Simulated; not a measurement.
The system is LuSb (Fm-3m), space group Fm-3m.

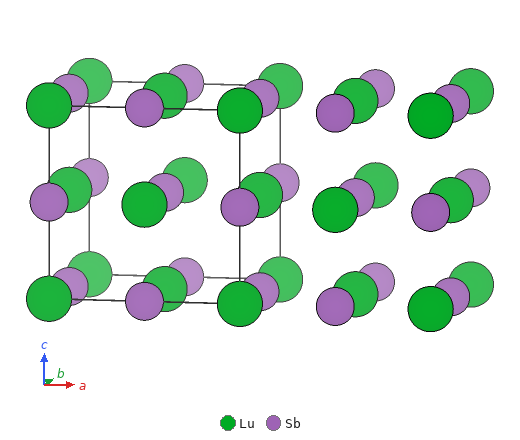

The structure (lutetium green, antimony purple). 2×1×1 conventional cells are drawn. Some periodic images of atoms are drawn too.

```cif
data_structure
_symmetry_space_group_name_H-M 'P 1'
_symmetry_Int_Tables_number 1
_cell_length_a 4.2421
_cell_length_b 4.2421
_cell_length_c 4.2421
_cell_angle_alpha 60.000
_cell_angle_beta 60.000
_cell_angle_gamma 60.000
_cell_volume 53.98
loop_
_atom_site_label
_atom_site_type_symbol
_atom_site_fract_x
_atom_site_fract_y
_atom_site_fract_z
_atom_site_occupancy
Lu1 Lu 0.00000 0.00000 0.00000 1
Sb2 Sb 0.50000 0.50000 0.50000 1
```

Level of theory: DFT PBEsol, scalar-relativistic, plane waves, PAW; PAW set soft_1. Settings: cutoff 420 eV, 6×6×6 k-mesh, Methfessel-Paxton occupations, smearing width 0.2 eV, 12×12×12 scattering mesh, 2×2×2 q-mesh, PAW set soft 1. The resistivity is not converged: the component that moves most changes by 52 % between the two finest meshes at 300 K.

Phonon-limited, linearised Boltzmann equation on a 12x12x12 mesh.

Give the resistivity against temperature at this level of theory.

Above the Debye range the phonon population grows as T, and so does the scattering: the resistivity is close to linear in T. The resistivity, along x is 18.9 μΩ cm at 300 K, going as T^1.0 above 200 K.

Resistivity, along x against temperature:

| temperature (K) | resistivity, along x (μΩ cm) |
| --- | --- |
| 20 | 0.104 |
| 50 | 1.22 |
| 77 | 3.12 |
| 100 | 4.88 |
| 150 | 8.59 |
| 200 | 12.1 |
| 300 | 18.9 |
| 400 | 25.5 |
| 600 | 38.5 |
| 800 | 51.5 |

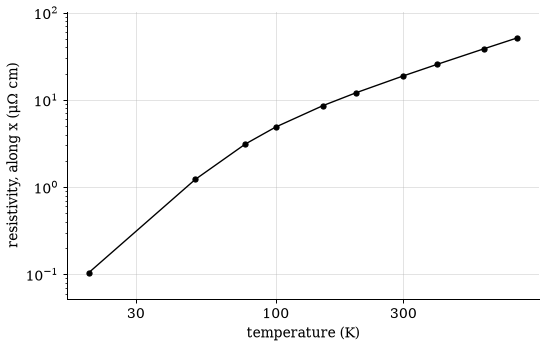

Resistivity, along x, plotted against temperature.

The run (DFPT phonons and electron-phonon coupling, PBEsol, LuSb, 2 atoms, k-mesh 6×6×6, cutoff 420 eV, q-mesh 2×2×2, dense mesh 12×12×12) took 59 s on 4 threads of Arm Neoverse V2, shared host.

[Logs are printed without paths, hosts, clocks, repeated set-up lines and the standing remarks that a program may print on its own settings, such as how far it seeks lower states.]

[Hosts, paths, dates, database ids (printed as entryN), source tags and the programs' standing remarks are cut or masked in the printed files.]
